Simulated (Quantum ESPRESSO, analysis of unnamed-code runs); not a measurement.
# TaAlO4 (C2/m):H_i (+1), modes by finite differences (Quantum ESPRESSO), part 2 of 2

Aim: the highest vibrational modes at H_i in TaAlO4 (C2/m), charge +1, from forces under small displacements. Model: a cell of 48 host atoms with 1 H put in.

Quantum ESPRESSO 7.5; Quantum ESPRESSO plane-wave DFT, LDA-PW92, JTH 2.0 LDA potentials; relaxation and finite-displacement force constants of a defect supercell.

So far: The structure; Relaxation.

## 2. Relaxation (continued)

Level of this step: Quantum ESPRESSO plane-wave DFT, LDA-PW92, JTH 2.0 LDA potentials; relaxation of all atoms of a defect supercell at fixed charge in a uniform background (Quantum ESPRESSO).

The steps of the relaxation (22 of 48):

| step | energy less that of the first step (eV) |
| --- | --- |
| 0 | 0.0000 |
| 2 | -1.1058 |
| 4 | -1.3632 |
| 7 | -1.6415 |
| 9 | -1.7334 |
| 11 | -1.8066 |
| 13 | -1.8642 |
| 16 | -2.0107 |
| 18 | -2.1246 |
| 20 | -2.2002 |
| 22 | -2.2401 |
| 25 | -2.3093 |
| 27 | -2.3706 |
| 29 | -2.4442 |
| 31 | -2.5163 |
| 34 | -2.5657 |
| 36 | -2.5776 |
| 38 | -2.5830 |
| 40 | -2.5852 |
| 43 | -2.5870 |
| 45 | -2.5875 |
| 47 | -2.5877 |

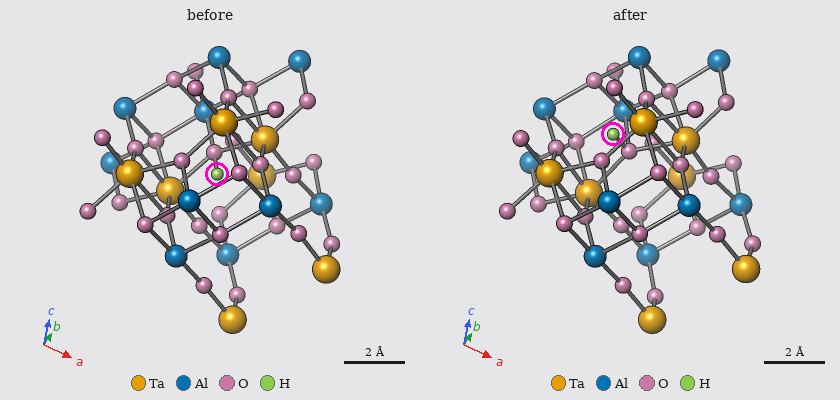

Before and after: the atoms that start within 5 Å of the centre. H49, which moves most, is ringed if it is among them.

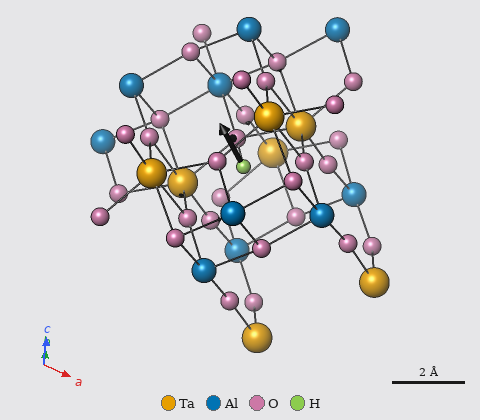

Displacements in the relaxation near the centre, scaled; the longest in the cell stands for 1.54 Å.

The atoms that moved most (Å):

| atom | dx | dy | dz | length |
| --- | --- | --- | --- | --- |
| H49 | 0.794 | 0.019 | -1.320 | 1.541 |
| O17 | -0.143 | -0.030 | -0.223 | 0.267 |
| O33 | -0.118 | -0.005 | 0.048 | 0.127 |
| O38 | -0.018 | 0.102 | 0.040 | 0.111 |
| O46 | -0.071 | -0.013 | 0.064 | 0.096 |
| Ta2 | -0.041 | -0.053 | 0.068 | 0.095 |
| Ta3 | -0.055 | 0.040 | 0.060 | 0.091 |
| O44 | -0.052 | 0.013 | 0.064 | 0.083 |

From the first step to the last the energy fell by 2.588 eV, and the largest move was 1.54 Å (H49).

## 3. Displaced atoms

Forces at +u and −u give one row of force constants by a central difference; the threshold is tighter, since small differences of forces are read.

4 atoms, the light atom and those nearest to it (O17, O26, O27 and H49) are moved by ±0.015 Å along x, y and z, one at a time: 24 runs. The first:

pw.in reads:

```
&CONTROL
  calculation = 'scf'
  prefix = 'pwscf'
  outdir = './tmp'
  pseudo_dir = './pseudo'
  tprnfor = .true.
  disk_io = 'low'
/
&SYSTEM
  ibrav = 0
  nat = 49
  ntyp = 4
  ecutwfc = 40
  ecutrho = 240
  nbnd = 168
  occupations = 'smearing'
  smearing = 'fd'
  degauss = 0.00073499
  tot_charge = 1
  nosym = .true.
/
&ELECTRONS
  conv_thr = 1d-09
  electron_maxstep = 100
  mixing_beta = 0.5
  startingpot = 'file'
  startingwfc = 'file'
/
ATOMIC_SPECIES
Ta   180.9479 Ta.LDA_PW-JTH.UPF
Al    26.9815 Al.LDA_PW-JTH.UPF
O     15.9990 O.LDA_PW-JTH.UPF
H      1.0080 H.LDA_PW-JTH.UPF
CELL_PARAMETERS angstrom
  -1.9460938049    3.7402084010    6.0832141239
  10.0687904665    0.0000000000    6.0839235987
  12.0148842714    3.7402084010    0.0007094748
ATOMIC_POSITIONS angstrom
Ta     6.8282881478    1.8707373001    1.4371963419
Ta    12.7825678166    3.6805446382    1.4632567577
Ta    10.8365623369    3.8004542922    7.5464825926
[... 13 atom lines left out ...]
O     11.2452226798    1.8703814874    7.0993514922
[... 12 atom lines left out ...]
O     11.0329617836    3.7051729448    0.8481270269
O      9.0869307773    3.7755440873    6.9313077632
[... 17 atom lines left out ...]
H     11.1784680554    1.8702206310    6.0873356977
K_POINTS gamma
```

The run is started by

```
> OMP_NUM_THREADS=1 mpirun -n 4 pw.x -in pw.in > pw.out
```

Output:

```text
[shortened: banners, details of potentials and solvers, and blank lines are left out]
[banner, memory and clock lines left out]
     file Ta.LDA_PW-JTH.UPF: wavefunction(s)  5S 6S 5P 6P 5D 0D renormalized
     file Al.LDA_PW-JTH.UPF: wavefunction(s)  3S 0S 3P 0P renormalized
     file O.LDA_PW-JTH.UPF: wavefunction(s)  0S 2P 0P renormalized
     file H.LDA_PW-JTH.UPF: wavefunction(s)  1S 0S 0P renormalized
     gamma-point specific algorithms are used
     one sub-group per band group will be used
     bravais-lattice index     =            0
     lattice parameter (alat)  =      13.9868  a.u.
     unit-cell volume          =    3689.6341 (a.u.)^3
     number of atoms/cell      =           49
     number of atomic types    =            4
     number of electrons       =       320.00
     number of Kohn-Sham states=          168
     kinetic-energy cutoff     =      40.0000  Ry
     charge density cutoff     =     240.0000  Ry
     scf convergence threshold =      1.0E-09
[...]
./tmp/pwscf.save/charge-density
     Checking if some PAW data can be deallocated...
     Self-consistent Calculation
     iteration #  1     ecut=    40.00 Ry     beta= 0.50
     total energy              =   -7282.37390759 Ry
     estimated scf accuracy    <       0.02458804 Ry
     iteration #  2     ecut=    40.00 Ry     beta= 0.50
[...]
total energy              =   -7282.37782767 Ry
     estimated scf accuracy    <          1.7E-09 Ry
     iteration # 12     ecut=    40.00 Ry     beta= 0.50
[...]
k = 0.0000 0.0000 0.0000 (  7886 PWs)   bands (ev):
   -60.3768 -60.3745 -60.0909 -60.0523 -60.0503 -60.0492 -59.9719 -59.9614
[...]
the Fermi energy is     7.3459 ev
!    total energy              =   -7282.37782767 Ry
[...]
estimated scf accuracy    <          6.1E-11 Ry
[...]
convergence has been achieved in  12 iterations
     Forces acting on atoms (cartesian axes, Ry/au):
     atom    1 type  1   force =    -0.00026901   -0.00002055   -0.00017600
[...]
Total force =     0.007671     Total SCF correction =     0.000032
```

Force on H49 when it is itself moved (eV/Å):

| move | Fx | Fy | Fz |
| --- | --- | --- | --- |
| −x | 0.0375 | 0.0001 | 0.0288 |
| +x | -0.0378 | 0.0001 | -0.0288 |
| −y | -0.0007 | 0.0397 | -0.0012 |
| +y | -0.0007 | -0.0395 | -0.0012 |
| −z | 0.0265 | 0.0001 | 0.4693 |
| +z | -0.0313 | 0.0001 | -0.5339 |

## 4. The modes

The force constants among the moved atoms are symmetrised, corrected on the diagonal by the sum over all atoms, weighted by the masses and diagonalised.

Frequencies (cm⁻¹): 253, 272, 337, 407, 443, 480, 688, 766, 786, 850, 916, 3091.

The highest, neighbours within 1.3 cm⁻¹ together:

| mode (cm⁻¹) | modes | mostly on | share |
| --- | --- | --- | --- |
| 3091 | 1 | H49 | 0.95 |
| 916 | 1 | H49 | 0.66 |
| 850 | 1 | H49 | 0.58 |
| 786 | 1 | 2 O atoms | 0.62 |
| 766 | 1 | 3 O atoms | 0.96 |
| 688 | 1 | O17 | 0.69 |
| 480 | 1 | 3 O atoms | 0.98 |
| 443 | 1 | 2 O atoms | 0.98 |

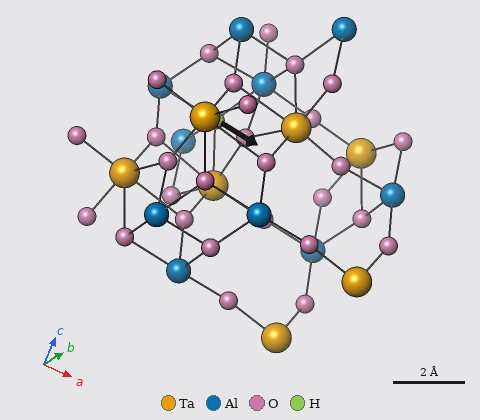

Displacements in the mode at 3091 cm⁻¹; arrows are exaggerated.

With one mass changed (modes that lie mostly on that atom and can be followed):

| atom | new mass (u) | mode (cm⁻¹) | with the new mass (cm⁻¹) | old over new |
| --- | --- | --- | --- | --- |
| H49 | 2.014 | 3091 | 2245 | 1.377 |

## 5. Outcome

```json
{
 "atoms displaced": "4",
 "highest modes": "3091, 916, 850, 786 cm⁻¹",
 "highest mode lies on": "H49, share 0.95"
}
```

**Reading.** The highest mode lies at 3091 cm⁻¹, with a share of 0.95 on H49. In the relaxed cell the nearest neighbours of H49 are O17 at 1.01 Å, O27 at 1.97 Å and O26 at 1.97 Å. A mass of 2.01 u on H49 moves the 3091 cm⁻¹ mode to 2245 cm⁻¹, a ratio of 1.377 against 1.414 for the atom alone on a fixed wall. The host's spectrum isn't part of this session; modes inside it are discrete here only because the other atoms are held. Limits: harmonic modes at zero temperature, one cell at the zone centre, and LDA-PW92's own bond lengths, which move frequencies by a few per cent; hydrogen in a bridge or a short hydrogen bond is strongly anharmonic, and modes on the outer displaced atoms depend on the cut.

[Logs are printed without paths, hosts, clocks, repeated set-up lines and the standing remarks that a program may print on its own settings, such as how far it seeks lower states.]

[Hosts, paths, dates, database ids (printed as entryN), source tags and the programs' standing remarks are cut or masked in the printed files.]
